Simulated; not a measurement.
# Run report: InSe (charge +0.1), single-point calculation

The run: single-point calculation of InSe (C2/m, 4 atoms in the cell, total charge +0.1). Method and program: DFT PBE, scalar-relativistic, plane waves, PAW, no spin polarisation.

The structure derives from an entry of the Crystallography Open Database. Figures and captions count atoms from 1; the log counts them from 0 in places.

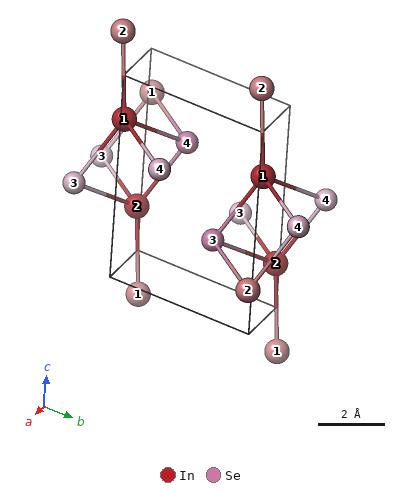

The structure (ball-and-stick view of the cell of the calculation, seen slightly off an axis; neighbours outside the cell are drawn fainter; atoms are numbered from 1 in the order of the input).

Input file:
```yaml
crystal:
  lattice:
    - [0.0, 4.11, 0.0]
    - [-1.5994149714, 0.0, 4.3236525935]
    - [5.8679031274, -2.055, 0.0]
  atoms:
    - { symbol: In, position: [0.884, 0.005, 0.768] }
    - { symbol: In, position: [0.116, 0.995, 0.232] }
    - { symbol: Se, position: [0.66, 0.642, 0.32] }
    - { symbol: Se, position: [0.34, 0.358, 0.68] }
total_charge: 0.1
basis:
  ecutwfc: 500
  fft_grid_basis: typed
kpoints:
  mp_grid: { grid: [8, 8, 8] }
hamiltonian:
  xc: pbe
  pseudopotentials: { kind: paw }
scf:
  occupations: { method: gaussian, width: 0.05 }
output:
  forces: true
  stress: true
  eigenvalues: true
  bader: true
  write_density: true
  volumetric_format: npy
```

Command:
```bash
dft run input.yaml --threads 2 --pin off --max-ram 4096MiB --backend cpu --events-out ev --progress --plain --runs-dir out
```

The program's output:
```
Engine: dft, x86_64-unknown-linux-gnu
Pseudopotentials: kind: paw
Pseudopotential: In, paw, valence charge 13, recommended cutoff 420 eV (normal), In.paw
Pseudopotential: Se, paw, valence charge 16, recommended cutoff 420 eV (normal), Se.paw
Functional definition: PBE
  parameter kappa = 0.804
  parameter beta = 0.06672455060314922
  exchange = pbe_x(kappa = kappa, mu = beta*pi^2/3)
  correlation = pbe_c(beta = beta)
Crystal: 4 atoms, lattice volume = 104.274 Å³
Basis set: ecut = 500 eV, 2665 PW (Γ), exchange–correlation on 60×72×96 points (8 copies of the dense FFT grid, shifted against one another)
Bands: 35, of which v1, the nominal top of the filled ones, is band 29 counted from 1 (28 counted from 0)
Symmetry: 4 space group operations
Space group: C2/m (ITA 12), of the structure as read, at distance tolerance 4.7e-5 Å
k-points: 150 of 512
Non-local potential: In, projectors of the file, l = 0: 2, l = 1: 2, l = 2: 2, l = 3: 2
Non-local potential: Se, projectors of the file, l = 0: 2, l = 1: 2, l = 2: 3, l = 3: 1
PAW form: soft (Blöchl's): semilocal exchange-correlation on the pseudo side does not see the compensation charge
PAW one-centre angular grid: In, 590 points (default); XC on 64 Gauss nodes
PAW one-centre angular grid: Se, 590 points (default); XC on 64 Gauss nodes
Initial density: superposition of atomic densities (neutral atoms scaled as one to the charged cell's electrons: chi_scale 0, normalization atom), corrected by the library's trained network
Initial wavefunctions: pseudopotential atomic-orbital guess
Functional: x = pbe(κ = 0.804, μ = 0.2195149727645171), c = pbe(β = 0.06672455060314922)
SCF iter   1: F=—  HF=-22136.455804 eV  |F-HF|=—  |Δ(HF+E_count)|=         —  Δρ=5.18e-3  dr2=2.45e-2  ethr=1.77e-3  ⟨swp⟩=7.1  Hψ=21855  notcnv=0
preconditioner: auto → LDOS  [metal: Δε(μ)=0.009 eV  Ē_g=14.094 eV  σ=0.050 eV  W_gap=0.10  n_scr=32 (ndim 8)  ℏωp=22.4 eV  f_vac=0.015  D(μ)=1.20/eV (n_scr^D=2)  β→1.0]
SCF iter   2: F=—  HF=-22136.451135 eV  |F-HF|=—  |Δ(HF+E_count)|=   4.67e-3  Δρ=4.31e-3  dr2=1.73e-2  ethr=4.23e-5  ⟨swp⟩=3.0  Hψ=11970  notcnv=0  defer=246
SCF iter   3: F=—  HF=-22136.443277 eV  |F-HF|=—  |Δ(HF+E_count)|=   7.86e-3  Δρ=5.02e-4  dr2=4.33e-4  ethr=2.98e-5  ⟨swp⟩=2.0  Hψ=8508  notcnv=0  defer=246
SCF iter   4: F=—  HF=-22136.443183 eV  |F-HF|=—  |Δ(HF+E_count)|=   9.45e-5  Δρ=2.23e-4  dr2=1.03e-4  ethr=7.48e-7  ⟨swp⟩=2.0  Hψ=9300  notcnv=0  defer=246
SCF iter   5: F=—  HF=-22136.443158 eV  |F-HF|=—  |Δ(HF+E_count)|=   2.44e-5  Δρ=5.30e-5  dr2=3.73e-6  ethr=1.77e-7  ⟨swp⟩=2.0  Hψ=7847  notcnv=0  defer=246
SCF iter   6: F=—  HF=-22136.443160 eV  |F-HF|=—  |Δ(HF+E_count)|=   1.20e-6  Δρ=1.52e-5  dr2=3.07e-7  ethr=6.45e-9  ⟨swp⟩=2.0  Hψ=7851  notcnv=0  defer=246
SCF iter   7: F=-22136.443160 eV  HF=-22136.443160 eV  |F-HF|=1.42e-8  |Δ(HF+E_count)|=   1.24e-7  Δρ=5.14e-6  dr2=3.16e-8  ethr=1.73e-10  ⟨swp⟩=9.7  Hψ=25247  notcnv=0
SCF 1 converged in 7 iterations: F = -22136.443160 eV  dr2 = 3.16e-8
  greatest PAW one-centre occupation: 1.000 electrons in one spin orbital (limit 2), on the Se atom at site 3 (counted from 0), in its partial waves of l = 2
```

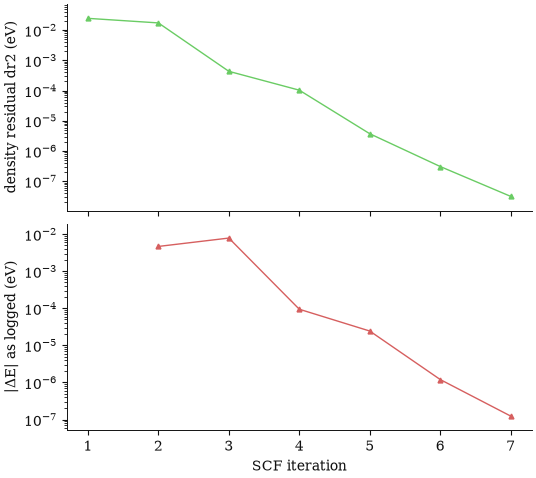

Convergence of the self-consistent field: density residual dr2 and size of the energy change against the SCF iteration. The residual falls at every step.

```
SCF converged after 7 iterations
Free energy (F): -22136.443160 eV
Harris-Foulkes:  -22136.443160 eV  (|F-HF|=1.42e-8)
Internal energy: -22136.441653 eV  (E = F + TS)
E sigma→0 (E₀):  -22136.442406 eV
Entropy (-TS):   -0.001507 eV (-0.377 meV/atom)
Fermi energy:    8.087998 eV
--- Per-component energies (eV) ---
  E_band       = -829.427511
  E_kinetic    = 721.930136
  E_local      = -7308.980400  (includes V_loc(G=0)·N_el)
  E_nonlocal   = -457.138364
  E_hartree    = 3388.784075
  E_xc         = -638.411595
  E_vxc        = -394.117352  (∫ρ·V_xc dr)
  E_paw        = -12132.296077  (= ΣΔE_a)
  E_vpaw       = -168.691039  (= ΣTr[D̂ρ^β])
  E_aug_tail   = -0.000399  (compensation charges beyond the density's cutoff)
  E_ewald      = -5710.329028
  E_smearing   = -0.001507  (= −TS)
  E_closure    = -0.000000  (closes the sum)
  E_deformation_potential = 1.430758  (in the stress; not in F)
  Σ components = -22136.443160   (vs F -22136.443160, Δ=0.00e0)
--- Forces (eV/Å), atoms counted from 1 ---
  atom   1  In    -0.17792583    -0.00000000     0.52330552
  atom   2  In     0.17792583     0.00000000    -0.52330552
  atom   3  Se    -0.77256621     0.00000000    -0.14371681
  atom   4  Se     0.77256621    -0.00000000     0.14371681
  max |Σ_I F_I| component: 0.00e0 eV/Å
--- Stress (GPa, compression-positive) ---
        5.509799      -0.000000       2.531639
       -0.000000       1.115617      -0.000000
        2.531626      -0.000000       2.139055
  P = ⅓ Tr σ = 2.9215 GPa (29.215 kbar)
--- Band table (eV; the first three rows and the last of 150) ---
  k-point 0: bands = ["-38.7077", "-38.7072", "-38.6980", "-38.6976", "-38.6949", "-38.6942", "-38.6666", "-38.6661", "-38.6648", "-38.6646", "-6.2130", "-6.1769", "-5.8746", "-5.8510", "-5.8105", "-5.8058", "-5.7826", "-5.7066", "-5.6916", "-5.5408", "-4.9696", "-2.9829", "3.8398", "4.4303", "4.5153", "5.7092", "6.2155", "6.7260", "7.3568", "11.2720", "12.0297", "12.9088", "13.1418", "13.8346", "13.9017"]
  k-point 1: bands = ["-38.7077", "-38.7071", "-38.6980", "-38.6975", "-38.6949", "-38.6942", "-38.6666", "-38.6661", "-38.6648", "-38.6646", "-6.2360", "-6.1420", "-5.8920", "-5.8539", "-5.8096", "-5.8069", "-5.7789", "-5.7143", "-5.6727", "-5.5383", "-4.9459", "-3.0367", "3.3530", "4.4210", "5.1284", "5.8320", "6.1371", "6.8517", "7.4500", "10.8492", "11.8912", "13.0257", "13.2422", "13.6677", "14.2581"]
  k-point 2: bands = ["-38.7078", "-38.7070", "-38.6980", "-38.6975", "-38.6950", "-38.6941", "-38.6666", "-38.6661", "-38.6648", "-38.6646", "-6.2610", "-6.0826", "-5.9253", "-5.8608", "-5.8156", "-5.8019", "-5.7729", "-5.7382", "-5.6363", "-5.5315", "-4.8771", "-3.1759", "2.8170", "4.5295", "5.4574", "5.9829", "6.6569", "7.1226", "7.6401", "10.0088", "11.7386", "12.9533", "13.4821", "13.5285", "14.4604"]
  k-point 149: bands = ["-38.7078", "-38.7070", "-38.6979", "-38.6977", "-38.6946", "-38.6945", "-38.6664", "-38.6664", "-38.6645", "-38.6645", "-6.2486", "-6.1858", "-6.0244", "-5.8981", "-5.8711", "-5.7812", "-5.7484", "-5.6962", "-5.6940", "-5.4899", "-3.5318", "-3.3374", "3.0899", "3.3314", "4.3043", "4.7428", "6.1511", "6.1956", "7.2081", "9.6608", "12.0758", "12.1923", "14.3201", "15.2166", "15.6411"]
--- Bader charges: 4 sites ---
  site symbol  charge [e]  shift [e]
     0     In      0.7840     0.0011
     1     In      0.7840     0.0011
     2     Se     -0.7340     0.0011
     3     Se     -0.7340     0.0011
  estimated error of the sums over rays = 2.8e-4 e
```

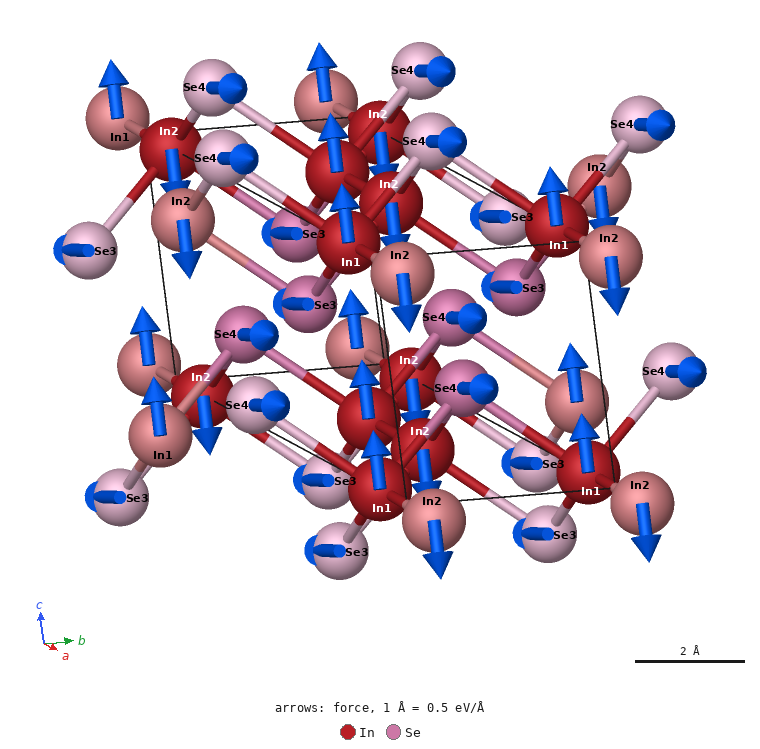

Forces on the atoms as blue arrows (ball-and-stick view of the cell 2 times as large as that of the calculation, set on its symmetry axes, seen slightly off an axis; neighbours outside the cell are drawn fainter; atoms are numbered from 1 in the order of the input). The largest act on Se3, Se4 (0.79 eV/Å); In1, In2 (0.55 eV/Å). The geometry is not a stationary point of this energy.

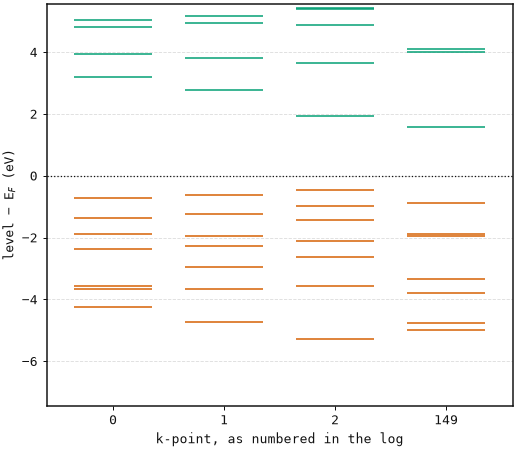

Kohn–Sham levels near the Fermi level (dotted) at the few k-points that the log prints; levels within 0.02 eV of each other stand side by side. The system is metallic on the full mesh.

Results in brief:

| quantity | value |
| --- | --- |
| outcome | converged |
| space group (tolerance 0.01 Å) | C2/m (12) |
| electrons treated | 57.900 |
| free energy | −22136.4432 eV |
| Fermi energy | 8.088 eV |
| gap on the k-point mesh | none (metallic) |
| pressure | 2.92 GPa |
| largest force (length of the vector) | 0.786 eV/Å |
| hardware | 2 threads of Intel Xeon (Sapphire Rapids), 32 GiB of memory available, shared host |
| wall time | 31 s (CPU time 61 s) |
| peak memory | 0.8 GiB |
